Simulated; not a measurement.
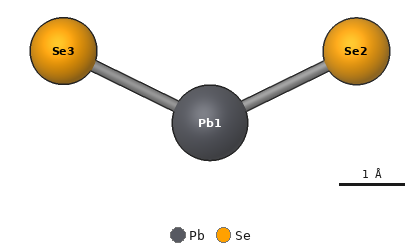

Figure 1. The starting structure (ball-and-stick view, seen on its broad side; atoms are numbered from 1 in the order of the input). Sticks mark near contacts.

**PbSe2 (charge −1): molecular dynamics**

- system: PbSe2, charge −1, multiplicity 2
- method: ROKS BLYP-d3bj/def2-SVP

The geometry comes from this level: r2SCAN-D4/def2-TZVPD. Figures and captions count atoms from 1; the log counts them from 0 in places.

### Output
```
Functional definition: BLYP
  name "BLYP"
  cite "Becke, Phys. Rev. A 38, 3098 (1988) doi:10.1103/PhysRevA.38.3098"
  cite "Lee, Yang & Parr, Phys. Rev. B 37, 785 (1988) doi:10.1103/PhysRevB.37.785"
  parameter beta = 0.0042
  parameter a = 0.04918
  parameter b = 0.132
  parameter c = 0.2533
  parameter d = 0.349
  exchange = b88_x(beta = beta)
  correlation = lyp_c(a = a, b = b, c = c, d = d)
these checks for a lower state are left out or cut short: starts
988 factors; their error is unknown
mean field evaluation 1: about -135935.5084 eV, gradient 2.2e1 eV
mean field evaluation 2: about -135928.0300 eV, gradient 4.4e1 eV
mean field evaluation 4: about -135936.5599 eV, gradient 2.8e0 eV
mean field evaluation 8: about -135936.5964 eV, gradient 1.4e-1 eV
mean field evaluation 16: about -135936.4048 eV, gradient 5.7e-5 eV
mean field -135936.40482003 eV, -4995.5707361316 hartree, gradient 7.8e-6 eV, S^2 0.750000; 0 other end points of the search recorded, 0 dependent functions left out
the calculation of the forces begins
reference -135936.40509590 eV, -4995.5707462695 hartree; 46, 45 occupied and 44, 45 virtual orbitals, 988 factors
md step     0: t =     0.00 fs  T =   700.0 K  F+E_penalty+E_count = -135936.64607524 eV  E_kin = 0.090482 eV  conserved = -135936.55559324 eV  (29 SCF iters)
these checks for a lower state are left out or cut short: starts, cluster_reference, orbital_swaps, neighbouring_geometries, increment
988 factors; their error is unknown
mean field -135936.40576008 eV, -4995.5707706776 hartree, gradient 1.7e-5 eV, S^2 0.750000; 0 other end points of the search recorded, 0 dependent functions left out
[... from here on the field's lines of each further geometry are left out, up to the last ...]
md step     1: t =     1.00 fs  T =   706.0 K  F+E_penalty+E_count = -135936.64684743 eV  E_kin = 0.091254 eV  conserved = -135936.55559363 eV  (27 SCF iters)
md step     2: t =     2.00 fs  T =   713.2 K  F+E_penalty+E_count = -135936.64778295 eV  E_kin = 0.092189 eV  conserved = -135936.55559409 eV  (33 SCF iters)
md step     3: t =     3.00 fs  T =   721.6 K  F+E_penalty+E_count = -135936.64887440 eV  E_kin = 0.093280 eV  conserved = -135936.55559462 eV  (33 SCF iters)
md step     4: t =     4.00 fs  T =   731.2 K  F+E_penalty+E_count = -135936.65011327 eV  E_kin = 0.094518 eV  conserved = -135936.55559519 eV  (33 SCF iters)
md step     5: t =     5.00 fs  T =   741.9 K  F+E_penalty+E_count = -135936.65149018 eV  E_kin = 0.095894 eV  conserved = -135936.55559595 eV  (33 SCF iters)
md step     6: t =     6.00 fs  T =   753.5 K  F+E_penalty+E_count = -135936.65299445 eV  E_kin = 0.097398 eV  conserved = -135936.55559665 eV  (33 SCF iters)
md step     7: t =     7.00 fs  T =   766.0 K  F+E_penalty+E_count = -135936.65461489 eV  E_kin = 0.099018 eV  conserved = -135936.55559738 eV  (33 SCF iters)
md step     8: t =     8.00 fs  T =   779.4 K  F+E_penalty+E_count = -135936.65633959 eV  E_kin = 0.100741 eV  conserved = -135936.55559829 eV  (33 SCF iters)
md step     9: t =     9.00 fs  T =   793.4 K  F+E_penalty+E_count = -135936.65815560 eV  E_kin = 0.102556 eV  conserved = -135936.55559911 eV  (33 SCF iters)
md step    10: t =    10.00 fs  T =   808.1 K  F+E_penalty+E_count = -135936.66004979 eV  E_kin = 0.104450 eV  conserved = -135936.55559996 eV  (33 SCF iters)
md step    11: t =    11.00 fs  T =   823.2 K  F+E_penalty+E_count = -135936.66200840 eV  E_kin = 0.106408 eV  conserved = -135936.55560078 eV  (33 SCF iters)
md step    12: t =    12.00 fs  T =   838.7 K  F+E_penalty+E_count = -135936.66401751 eV  E_kin = 0.108416 eV  conserved = -135936.55560167 eV  (33 SCF iters)
md step    13: t =    13.00 fs  T =   854.6 K  F+E_penalty+E_count = -135936.66606277 eV  E_kin = 0.110460 eV  conserved = -135936.55560256 eV  (33 SCF iters)
md step    14: t =    14.00 fs  T =   870.5 K  F+E_penalty+E_count = -135936.66812977 eV  E_kin = 0.112526 eV  conserved = -135936.55560345 eV  (33 SCF iters)
the calculation of the forces begins
reference -135936.43235894 eV, -4995.5717481677 hartree; 46, 45 occupied and 44, 45 virtual orbitals, 988 factors
these checks for a lower state are left out or cut short: starts
988 factors; their error is unknown
mean field -135936.43208236 eV, -4995.5717380038 hartree, gradient 2.8e-5 eV, S^2 0.750000; 0 other end points of the search recorded, 0 dependent functions left out
the calculation of the forces begins
reference -135936.43235894 eV, -4995.5717481677 hartree; 46, 45 occupied and 44, 45 virtual orbitals, 988 factors
md step    15: t =    15.00 fs  T =   886.6 K  F+E_penalty+E_count = -135936.67020402 eV  E_kin = 0.114600 eV  conserved = -135936.55560429 eV  (14 SCF iters)
```

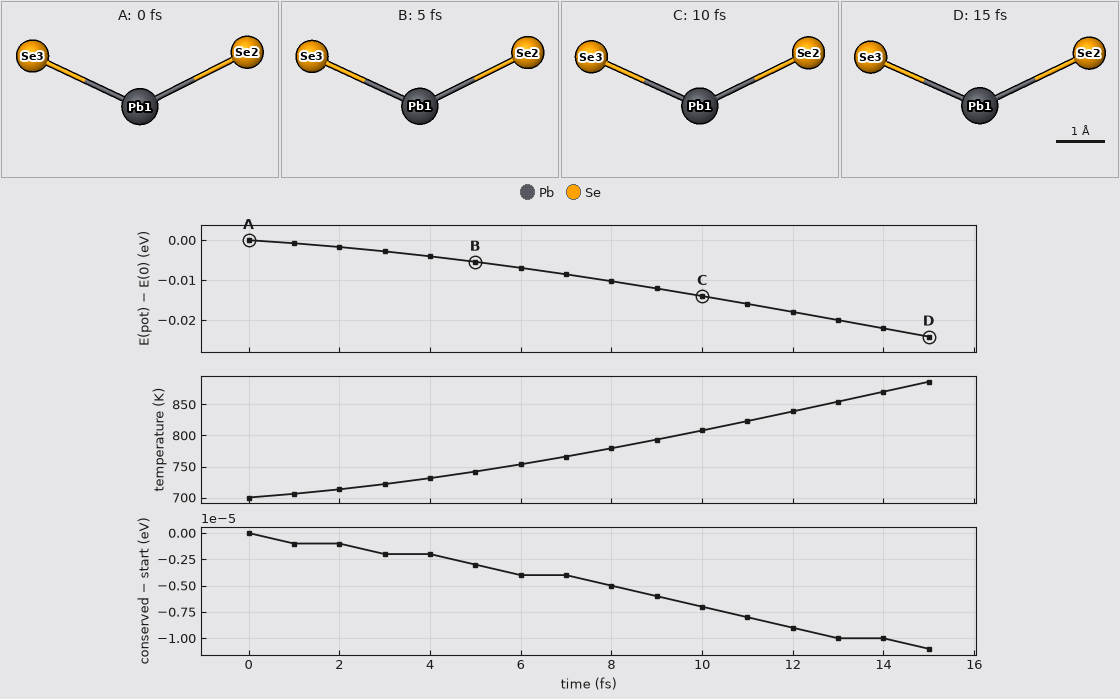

Figure 2. Frames of the molecular dynamics (ball-and-stick, seen on its broad side) above the curves, on which the letters mark them. The trajectory kept here has 16 frames over 15 fs. The temperature starts at 700 K, ranges from 700 to 887 K and averages 832 K over the second half. The potential energy ends 0.024 eV below its first value. The conserved quantity stays within 1.1e-05 eV. After an unweighted best fit of the last frame on the first, the root-mean-square displacement is 0.04 Å.

```
Total energy: -135936.67048059 eV, -4995.5804989772 hartree
Atom 0 at    -0.369749     0.560050    -0.277529 Å, force    -0.351436     0.412354    -0.257660 eV/Å
Atom 1 at    -1.343269    -1.751877    -0.814884 Å, force    -0.164393    -0.515974    -0.084328 eV/Å
Atom 2 at     1.696403     1.212085     1.080200 Å, force     0.515829     0.103619     0.341988 eV/Å
Dipole moment:    -0.253309     0.391465    -0.190530 e Å
Checks for a lower state left out: starts
```

### Trajectory as extended XYZ (Å, eV, eV/Å), 16 frames, from step=0 to step=15
```
3
Properties=species:S:1:pos:R:3:forces:R:3 step=0 time_fs=0.0 energy=-135936.64607 temperature=700.0
Pb   -0.3800    0.5725   -0.2851   -0.3850   0.5799  -0.2888
Se   -1.3029   -1.7406   -0.7883   -0.2833  -0.7534  -0.1523
Se    1.6829    1.1680    1.0734    0.6683   0.1735   0.4411
3
Properties=species:S:1:pos:R:3:forces:R:3 step=1 time_fs=1.0 energy=-135936.64685 temperature=706.0
Pb   -0.3792    0.5715   -0.2845   -0.3869   0.5736  -0.2897
Se   -1.3054   -1.7407   -0.7900   -0.2784  -0.7446  -0.1494
Se    1.6833    1.1708    1.0735    0.6653   0.1710   0.4392
3
Properties=species:S:1:pos:R:3:forces:R:3 step=2 time_fs=2.0 energy=-135936.64778 temperature=713.2
Pb   -0.3784    0.5705   -0.2839   -0.3881   0.5665  -0.2902
Se   -1.3079   -1.7410   -0.7916   -0.2730  -0.7347  -0.1463
Se    1.6837    1.1737    1.0736    0.6611   0.1682   0.4365
3
Properties=species:S:1:pos:R:3:forces:R:3 step=3 time_fs=3.0 energy=-135936.64887 temperature=721.6
Pb   -0.3776    0.5696   -0.2833   -0.3887   0.5585  -0.2902
Se   -1.3105   -1.7413   -0.7933   -0.2671  -0.7236  -0.1429
Se    1.6842    1.1765    1.0738    0.6558   0.1651   0.4331
3
Properties=species:S:1:pos:R:3:forces:R:3 step=4 time_fs=4.0 energy=-135936.65011 temperature=731.2
Pb   -0.3769    0.5687   -0.2828   -0.3887   0.5497  -0.2898
Se   -1.3130   -1.7418   -0.7951   -0.2608  -0.7114  -0.1393
Se    1.6848    1.1794    1.0741    0.6495   0.1616   0.4290
3
Properties=species:S:1:pos:R:3:forces:R:3 step=5 time_fs=5.0 energy=-135936.65149 temperature=741.9
Pb   -0.3761    0.5678   -0.2822   -0.3881   0.5402  -0.2889
Se   -1.3156   -1.7423   -0.7968   -0.2540  -0.6981  -0.1354
Se    1.6855    1.1823    1.0744    0.6421   0.1579   0.4242
3
Properties=species:S:1:pos:R:3:forces:R:3 step=6 time_fs=6.0 energy=-135936.65299 temperature=753.5
Pb   -0.3754    0.5669   -0.2817   -0.3869   0.5300  -0.2876
Se   -1.3183   -1.7429   -0.7985   -0.2468  -0.6837  -0.1312
Se    1.6863    1.1852    1.0747    0.6337   0.1538   0.4188
3
Properties=species:S:1:pos:R:3:forces:R:3 step=7 time_fs=7.0 energy=-135936.65462 temperature=766.0
Pb   -0.3747    0.5660   -0.2812   -0.3852   0.5190  -0.2858
Se   -1.3210   -1.7436   -0.8003   -0.2391  -0.6684  -0.1268
Se    1.6871    1.1881    1.0752    0.6242   0.1494   0.4126
3
Properties=species:S:1:pos:R:3:forces:R:3 step=8 time_fs=8.0 energy=-135936.65634 temperature=779.4
Pb   -0.3740    0.5652   -0.2807   -0.3828   0.5075  -0.2836
Se   -1.3237   -1.7444   -0.8021   -0.2310  -0.6521  -0.1222
Se    1.6880    1.1910    1.0756    0.6138   0.1447   0.4058
3
Properties=species:S:1:pos:R:3:forces:R:3 step=9 time_fs=9.0 energy=-135936.65816 temperature=793.4
Pb   -0.3734    0.5644   -0.2802   -0.3799   0.4953  -0.2811
Se   -1.3264   -1.7452   -0.8039   -0.2225  -0.6350  -0.1174
Se    1.6890    1.1940    1.0761    0.6024   0.1396   0.3984
3
Properties=species:S:1:pos:R:3:forces:R:3 step=10 time_fs=10.0 energy=-135936.66005 temperature=808.1
Pb   -0.3727    0.5636   -0.2797   -0.3764   0.4826  -0.2781
Se   -1.3291   -1.7461   -0.8057   -0.2136  -0.6170  -0.1123
Se    1.6901    1.1970    1.0767    0.5901   0.1343   0.3904
3
Properties=species:S:1:pos:R:3:forces:R:3 step=11 time_fs=11.0 energy=-135936.66201 temperature=823.2
Pb   -0.3721    0.5629   -0.2792   -0.3725   0.4694  -0.2747
Se   -1.3319   -1.7471   -0.8075   -0.2044  -0.5981  -0.1071
Se    1.6912    1.2000    1.0773    0.5769   0.1287   0.3818
3
Properties=species:S:1:pos:R:3:forces:R:3 step=12 time_fs=12.0 energy=-135936.66402 temperature=838.7
Pb   -0.3715    0.5621   -0.2788   -0.3679   0.4557  -0.2710
Se   -1.3347   -1.7482   -0.8093   -0.1949  -0.5786  -0.1016
Se    1.6924    1.2030    1.0780    0.5628   0.1229   0.3726
3
Properties=species:S:1:pos:R:3:forces:R:3 step=13 time_fs=13.0 energy=-135936.66606 temperature=854.6
Pb   -0.3709    0.5614   -0.2784   -0.3629   0.4416  -0.2669
Se   -1.3375   -1.7494   -0.8112   -0.1850  -0.5583  -0.0960
Se    1.6937    1.2060    1.0787    0.5479   0.1167   0.3629
3
Properties=species:S:1:pos:R:3:forces:R:3 step=14 time_fs=14.0 energy=-135936.66813 temperature=870.5
Pb   -0.3703    0.5607   -0.2779   -0.3574   0.4272  -0.2624
Se   -1.3404   -1.7506   -0.8130   -0.1748  -0.5374  -0.0903
Se    1.6950    1.2090    1.0794    0.5322   0.1103   0.3527
3
Properties=species:S:1:pos:R:3:forces:R:3 step=15 time_fs=15.0 energy=-135936.67020 temperature=886.6
Pb   -0.3697    0.5601   -0.2775   -0.3514   0.4124  -0.2577
Se   -1.3433   -1.7519   -0.8149   -0.1644  -0.5160  -0.0843
Se    1.6964    1.2121    1.0802    0.5158   0.1036   0.3420
```

The run was set up as follows.

### Input file
```yaml
crystal:
  periodic: [false, false, false]
  atoms:
    - {symbol: Pb, position_ang: [-0.379975, 0.572525, -0.285051]}
    - {symbol: Se, position_ang: [-1.302937, -1.740553, -0.788309]}
    - {symbol: Se, position_ang: [1.682902, 1.168029, 1.073360]}
basis:
  gaussian: {orbitals: def2-SVP}
total_charge: -1
magnetization: {spin_polarized: false, initial_magnetization: 1}
hamiltonian: {xc: {name: BLYP}, dispersion: d3bj}
md: {timestep: 1 fs, n_steps: 15, ensemble: nve, temperature: 700, initial_velocities: maxwell_boltzmann, seed: 407}
scf: {omitted_lower_state_checks: [starts]}
```

Launched with:
```bash
dft run in.yaml --threads 4 --pin off --events-out ev --progress --plain --max-ram 3916MiB
```

### Key numbers

- outcome: finished
- mean temperature over the second half: 832 K
- trajectory: 15 steps, 15 fs
- ensemble: nve
- temperature in the input: 700 K
- time step: 1 fs
- potential energy (last step): −135936.6705 eV
- mean-field energy (last step): −135936.4324 eV
- dispersion energy (last step): −0.2381 eV
- ⟨S²⟩ (last step): 0.750
- SCF solution under orbital rotations (last step): stable
- largest force (length of the vector) (last step): 0.628 eV/Å
- hardware: 4 threads of Arm Neoverse V2, 23 GiB of memory available, shared host
- wall time: 22 s (CPU time 78 s)
- peak memory: 0.15 GiB

### Notes

So short a trajectory is not equilibrated.
